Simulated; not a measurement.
**Al$_{2}$Cu: geometry relaxation**

System: Al$_{2}$Cu (Fm-3m, 3 atoms in the cell).
Method: DFT PBE, scalar-relativistic, plane waves, PAW, no spin polarisation.

The structure derives from a Materials Project entry. It belongs to a series of runs on one base structure; here: relaxed again at 11 GPa on a finer mesh. Figures and captions count atoms from 1; the log counts them from 0 in places.

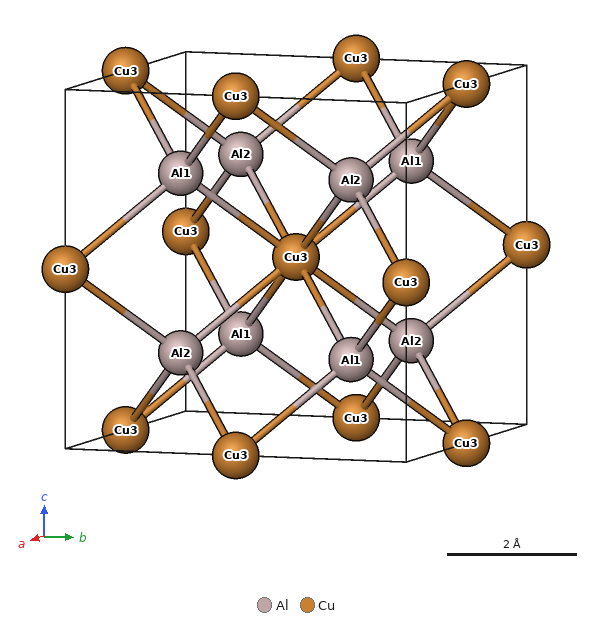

Figure 1. The input geometry (ball-and-stick view of the cell 4 times as large as that of the calculation, set on its symmetry axes, seen slightly off an axis; atoms are numbered from 1 in the order of the input). Near neighbours in the crystal (not all of them lie inside the picture): Al has 4 Cu at 2.43 Å; Cu has 8 Al at 2.43 Å.

### Input file
```yaml
crystal:
  lattice:
    - [-1.9827053729, 1.9827053729, 2.8039688285]
    - [1.9827053729, -1.9827053729, 2.8039688285]
    - [1.9827053729, 1.9827053729, -2.8039688285]
  atoms:
    - { symbol: Al, position: [0.75, 0.25, 0.5] }
    - { symbol: Al, position: [0.25, 0.75, 0.5] }
    - { symbol: Cu, position: [0.5, 0.5, 0.0] }
basis:
  ecutwfc: 420
kpoints:
  mp_grid: { grid: [16, 16, 16] }
hamiltonian:
  xc: pbe
scf:
  occupations: { method: fermi_dirac, width: 0.15 }
output:
  forces: true
  stress: true
  eigenvalues: true
  write_density: true
  write_potential: true
  elf: true
  volumetric_format: npy
relax:
  adjacent_minimum: "off"
  f_tol: 0.001
  max_steps: 60
  cell: { stress_tol: 0.02, p_target: 11.0 }
```

Run as:
```bash
dft run input.yaml --threads 1 --pin off --max-ram 3072MiB --backend cpu --events-out ev --progress --plain --runs-dir out
```

### Output
```
Engine: dft, x86_64-unknown-linux-gnu
Pseudopotentials: kind: paw
Pseudopotential: Al, paw, valence charge 3, recommended cutoff 420 eV (normal), Al.paw
Pseudopotential: Cu, paw, valence charge 19, recommended cutoff 420 eV (normal), Cu.paw
Functional definition: PBE
  parameter kappa = 0.804
  parameter beta = 0.06672455060314922
  exchange = pbe_x(kappa = kappa, mu = beta*pi^2/3)
  correlation = pbe_c(beta = beta)
Crystal: 3 atoms, lattice volume = 44.091 Å³
Basis set: ecut = 420 eV, 869 PW (Γ), exchange–correlation on 54×54×54 points (8 copies of the dense FFT grid, shifted against one another)
Bands: 17, of which v1, the nominal top of the filled ones, is band 13 counted from 1 (12 counted from 0)
Symmetry: 48 space group operations
Space group: Fm-3m (ITA 225), of the structure as read, at distance tolerance 3.5e-5 Å
k-points: 145 of 4096
Non-local potential: Al, projectors of the file, l = 0: 2, l = 1: 2, l = 2: 1
Non-local potential: Cu, projectors of the file, l = 0: 3, l = 1: 2, l = 2: 3, l = 3: 1
PAW form: soft (Blöchl's): semilocal exchange-correlation on the pseudo side does not see the compensation charge
PAW one-centre angular grid: Al, 110 points (default); XC on 64 Gauss nodes
PAW one-centre angular grid: Cu, 590 points (default); XC on 64 Gauss nodes
Initial density: superposition of atomic densities (neutral atoms: chi_scale 0, normalization atom), corrected by the library's trained network
Initial wavefunctions: pseudopotential atomic-orbital guess
Functional: x = pbe(κ = 0.804, μ = 0.2195149727645171), c = pbe(β = 0.06672455060314922)
SCF iter   1: F=—  HF=-7700.632422 eV  |F-HF|=—  |Δ(HF+E_count)|=         —  Δρ=1.85e-3  dr2=9.18e-4  ethr=1.77e-3  ⟨swp⟩=5.1  Hψ=12257  notcnv=0
preconditioner: auto → Kerker (q_TF=auto, 2.482 Å⁻¹)  [metal: Δε(μ)=0.024 eV  Ē_g=8.865 eV  σ=0.150 eV  W_gap=0.04  n_scr=14 (ndim 8)  ℏωp=23.1 eV  f_vac=0.000  D(μ)=0.80/eV (n_scr^D=0)]
SCF iter   2: F=—  HF=-7700.632512 eV  |F-HF|=—  |Δ(HF+E_count)|=   9.00e-5  Δρ=8.97e-4  dr2=2.54e-4  ethr=3.67e-6  ⟨swp⟩=2.0  Hψ=4347  notcnv=0
SCF iter   3: F=—  HF=-7700.632691 eV  |F-HF|=—  |Δ(HF+E_count)|=   1.80e-4  Δρ=4.32e-4  dr2=6.96e-5  ethr=1.02e-6  ⟨swp⟩=2.0  Hψ=3512  notcnv=0
SCF iter   4: F=—  HF=-7700.632770 eV  |F-HF|=—  |Δ(HF+E_count)|=   7.87e-5  Δρ=2.41e-4  dr2=2.20e-5  ethr=2.78e-7  ⟨swp⟩=2.2  Hψ=3673  notcnv=0
SCF iter   5: F=—  HF=-7700.632775 eV  |F-HF|=—  |Δ(HF+E_count)|=   4.90e-6  Δρ=1.17e-4  dr2=4.17e-6  ethr=8.81e-8  ⟨swp⟩=2.0  Hψ=3422  notcnv=0
SCF iter   6: F=—  HF=-7700.632775 eV  |F-HF|=—  |Δ(HF+E_count)|=   3.23e-7  Δρ=6.32e-5  dr2=1.34e-6  ethr=1.67e-8  ⟨swp⟩=1.0  Hψ=2465  notcnv=0
SCF iter   7: F=-7700.632775 eV  HF=-7700.632775 eV  |F-HF|=5.29e-8  |Δ(HF+E_count)|=   1.05e-7  Δρ=9.12e-6  dr2=3.83e-8  ethr=4.00e-10  ⟨swp⟩=6.7  Hψ=13966  notcnv=0
SCF 1 converged in 7 iterations: F = -7700.632775 eV  dr2 = 3.83e-8
  greatest PAW one-centre occupation: 1.000 electrons in one spin orbital (limit 2), on the Cu atom at site 2 (counted from 0), in its partial waves of l = 0
relax step   1: F+E_penalty+E_count = -7700.63277514 eV  Δ(F+E_penalty+E_count) = +0.000e0 eV  max|allowed force component| = 1.465e-17 eV/Å  Δτ_max = 0.0000 Å  P = +10.982 GPa  Ω = 44.091 Å³  (7 SCF iters, dr2 threshold 1.00e-7 eV, accepted)
Initial density: handed on by an earlier stage of this run
Initial wavefunctions: pseudopotential atomic-orbital guess (no wavefunctions were taken with the density)
iter 1 solved again at ethr=3.55e-8 eV; its pass at ethr=3.10e-3 eV (dr2=8.86e-6 eV) is discarded
SCF iter   1: F=—  HF=-7700.632723 eV  |F-HF|=—  |Δ(HF+E_count)|=         —  Δρ=8.77e-6  dr2=3.84e-8  ethr=3.55e-8  ⟨swp⟩=3.1  Hψ=19050  notcnv=0
preconditioner: auto → Kerker (q_TF=auto, 2.482 Å⁻¹)  [metal: Δε(μ)=0.024 eV  Ē_g=8.873 eV  σ=0.150 eV  W_gap=0.04  n_scr=14 (ndim 8)  ℏωp=23.1 eV  f_vac=0.000  D(μ)=0.80/eV (n_scr^D=0)]
SCF iter   2: F=—  HF=-7700.632775 eV  |F-HF|=—  |Δ(HF+E_count)|=   5.23e-5  Δρ=5.18e-6  dr2=1.09e-8  ethr=1.53e-10  ⟨swp⟩=2.0  Hψ=3749  notcnv=0
SCF iter   3: F=—  HF=-7700.632775 eV  |F-HF|=—  |Δ(HF+E_count)|=  7.28e-10  Δρ=2.48e-6  dr2=4.64e-9  ethr=4.36e-11  ⟨swp⟩=1.0  Hψ=2465  notcnv=0
SCF iter   4: F=—  HF=-7700.632775 eV  |F-HF|=—  |Δ(HF+E_count)|=  4.97e-10  Δρ=6.73e-7  dr2=3.96e-10  ethr=1.86e-11  ⟨swp⟩=1.9  Hψ=3352  notcnv=0
SCF iter   5: F=—  HF=-7700.632775 eV  |F-HF|=—  |Δ(HF+E_count)|=  3.46e-11  Δρ=4.39e-7  dr2=7.25e-11  ethr=1.58e-12  ⟨swp⟩=2.1  Hψ=3675  notcnv=0
SCF iter   6: F=-7700.632775 eV  HF=-7700.632775 eV  |F-HF|=9.09e-13  |Δ(HF+E_count)|=  2.73e-12  Δρ=5.67e-8  dr2=1.28e-12  ethr=1.00e-12  ⟨swp⟩=4.1  Hψ=10279  notcnv=0
SCF 2 converged in 6 iterations: F = -7700.632775 eV  dr2 = 1.28e-12
relax step   2: F+E_penalty+E_count = -7700.63277519 eV  Δ(F+E_penalty+E_count) = -4.278e-8 eV  max|allowed force component| = 1.041e-17 eV/Å  Δτ_max = 0.0000 Å  P = +10.982 GPa  Ω = 44.091 Å³  stress off target by 1.80e-2 GPa  SCF on the basis re-selected at this cell (its energy is not comparable with the rows above)  (6 SCF iters)
```

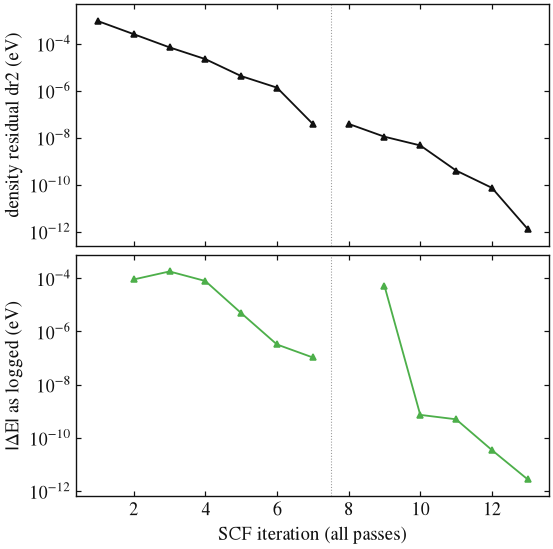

Figure 2. Convergence of the self-consistent field: density residual dr2 and size of the energy change against the SCF iteration. The dotted lines part the SCF passes of the relaxation: geometry steps, rejected trials and re-solves on a re-selected basis. The passes take 7 and 6 iterations.

```
basis re-selected at this cell: Δ(F+E_penalty+E_count) = -4.278e-8 eV, ΔP = +0.000 GPa vs the last step (what re-selecting the basis moved, of the pressure what is left beyond the Pulay correction that the steps carried, after the strain that the cell walked since its last selection, with what the two solves' SCF thresholds leave and, on support functions, any second-order correction that the steps lacked; it is no measure of the basis error at this ecutwfc). This SCF's stress stands 1.80e-2 GPa from its target on what of the cell is left free (relax.cell.stress_tol is 2.00e-2 GPa) and its largest allowed force component is 1.04e-17 eV/Å (relax.f_tol is 1.00e-3 eV/Å): within both
SCF converged after 6 iterations
Free energy (F): -7700.632775 eV
Harris-Foulkes:  -7700.632775 eV  (|F-HF|=9.09e-13)
Internal energy: -7700.573238 eV  (E = F + TS)
E sigma→0 (E₀):  -7700.603007 eV
Entropy (-TS):   -0.059537 eV (-19.846 meV/atom)
Fermi energy:    10.273217 eV
--- Per-component energies (eV) ---
  E_band       = -474.914590
  E_kinetic    = 349.522440
  E_local      = -5793.332026  (includes V_loc(G=0)·N_el)
  E_nonlocal   = 400.810534
  E_hartree    = 2594.863689
  E_xc         = -172.096826
  E_vxc        = -177.593121  (∫ρ·V_xc dr)
  E_paw        = -2589.494252  (= ΣΔE_a)
  E_vpaw       = -444.050090  (= ΣTr[D̂ρ^β])
  E_aug_tail   = 0.000293  (compensation charges beyond the density's cutoff)
  E_ewald      = -2490.847089
  E_smearing   = -0.059537  (= −TS)
  E_closure    = -0.000000  (closes the sum)
  Σ components = -7700.632775   (vs F -7700.632775, Δ=0.00e0)
--- Forces (eV/Å), atoms counted from 1 ---
  atom   1  Al     0.00000000     0.00000000     0.00000000
  atom   2  Al     0.00000000     0.00000000     0.00000000
  atom   3  Cu     0.00000000     0.00000000    -0.00000000
  max |Σ_I F_I| component: 3.12e-17 eV/Å
--- Stress (GPa, compression-positive) ---
       10.982036       0.000000       0.000000
        0.000000      10.982036       0.000000
       -0.000000      -0.000000      10.982036
  P = ⅓ Tr σ = 10.9820 GPa (109.820 kbar)
--- Band table (eV; the first three rows and the last of 145) ---
  k-point 0: bands = ["-103.8192", "-61.1625", "-61.1625", "-61.1625", "-0.4468", "5.4321", "5.4321", "5.4321", "6.0382", "6.0382", "13.1764", "13.1764", "13.1764", "13.4565", "13.4565", "13.4565", "15.3255"]
  k-point 1: bands = ["-103.8192", "-61.1625", "-61.1625", "-61.1625", "-0.3730", "5.4104", "5.4439", "5.4439", "6.0238", "6.0452", "12.2376", "12.2376", "12.9008", "13.1392", "14.4992", "14.4992", "15.7783"]
  k-point 2: bands = ["-103.8192", "-61.1625", "-61.1625", "-61.1625", "-0.1521", "5.3482", "5.4798", "5.4798", "5.9810", "6.0653", "11.2797", "11.2797", "12.1647", "12.5801", "14.7078", "15.7591", "15.7591"]
  k-point 144: bands = ["-103.8192", "-61.1626", "-61.1626", "-61.1626", "4.4280", "4.4280", "4.9080", "5.1108", "5.9893", "6.2652", "6.5315", "6.5315", "7.7117", "14.7197", "14.7197", "15.4392", "16.2073"]
--- Relaxed structure (1 steps of the walk, 1 accepted, 1 SCFs on fresh bases) ---
  F+E_penalty+E_count = -7700.63277519 eV   max|allowed force component| = 1.041e-17 eV/Å   (the final SCF, on the basis selected at the relaxed cell)
  cell:  # Å, volume = 44.0910 Å³
    - [-1.9827053728893498, 1.9827053728893498, 2.803968828530123]
    - [1.9827053728893498, -1.9827053728893498, 2.803968828530123]
    - [1.9827053728893498, 1.9827053728893498, -2.803968828530123]
  atoms:
    - { symbol: Al, position: [0.7500000000000001, 0.25, 0.5000000000000001] }
    - { symbol: Al, position: [0.25, 0.7500000000000001, 0.5000000000000001] }
    - { symbol: Cu, position: [0.5, 0.5, 0.0] }
```

### Trajectory as extended XYZ (Å, eV, eV/Å), 2 frames, from step=1 to step=2
```
3
Lattice="-1.9827 1.9827 2.8040 1.9827 -1.9827 2.8040 1.9827 1.9827 -2.8040" Properties=species:S:1:pos:R:3:forces:R:3 step=1 energy=-7700.63278 pressure_GPa=10.98
Al    0.0000    1.9827    1.4020    0.0000   0.0000   0.0000
Al    1.9827    0.0000    1.4020    0.0000   0.0000   0.0000
Cu    0.0000    0.0000    2.8040    0.0000   0.0000   0.0000
3
Lattice="-1.9827 1.9827 2.8040 1.9827 -1.9827 2.8040 1.9827 1.9827 -2.8040" Properties=species:S:1:pos:R:3:forces:R:3 step=2 energy=-7700.63278 pressure_GPa=10.98
Al    0.0000    1.9827    1.4020    0.0000   0.0000   0.0000
Al    1.9827    0.0000    1.4020    0.0000   0.0000   0.0000
Cu    0.0000    0.0000    2.8040    0.0000   0.0000   0.0000
```

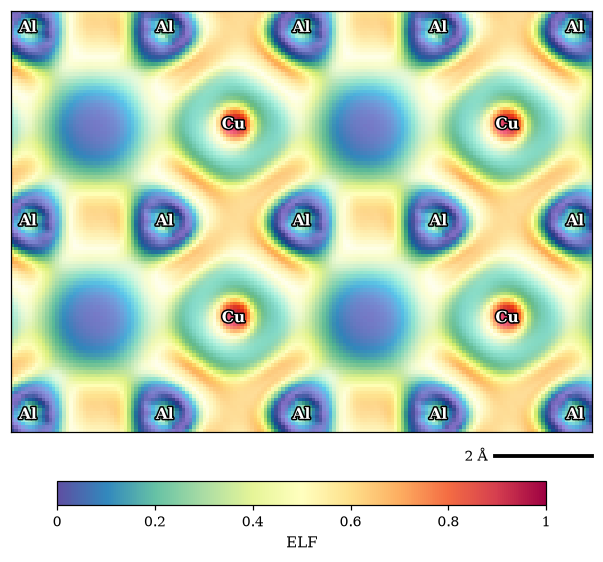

Figure 3. ELF on the (110) plane of the conventional cell. Atoms in the plane: Al and Cu. Al–Cu (2.43 Å): the ELF peaks at about 0.70 between the atoms. The strong features right at Cu lie inside the PAW spheres (semicore, d or f shells) and say nothing about bonding. In a PAW calculation such maps are meaningful between the atoms, not at the nuclei.

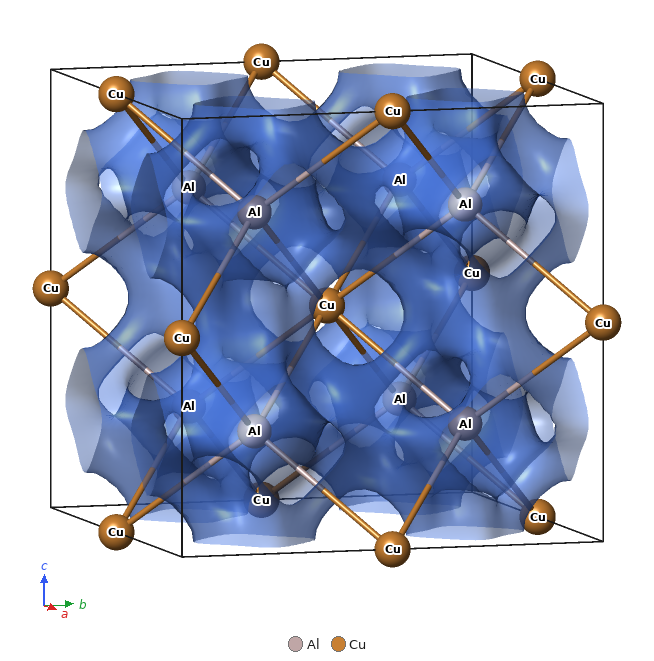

Figure 4. Isosurface of the electron localisation function at 0.5 (blue), seen slightly off an axis. Only the valence region is drawn (cores and ρ < 0.01 e/Å³ removed). Sticks mark near contacts. The outline is the cell set on symmetry axes. Values along the shortest contacts: Al–Cu (2.43 Å): the ELF peaks at about 0.70 between the atoms.

### Key numbers

- outcome: converged
- space group (tolerance 0.01 Å): Fm-3m (225)
- electrons treated: 25
- free energy: −7700.6328 eV
- Fermi energy: 10.273 eV
- gap on the k-point mesh: none (metallic)
- pressure: 10.98 GPa
- final volume: 44.09 Å³
- largest force (length of the vector) at the end: under 0.001 eV/Å
- final cell: a = 3.965 Å, b = 3.965 Å, c = 3.965 Å, α = 120.00°, β = 120.00°, γ = 90.00°
- hardware: 1 thread of AMD EPYC (Zen 3), 32 GiB of memory available, shared host
- wall time: 12 s
- peak memory: 0.46 GiB

### Notes

Results for this metal are sensitive to the k-point mesh. The cell was relaxed to the target pressure of the input; what is minimised is then the enthalpy E + pV.
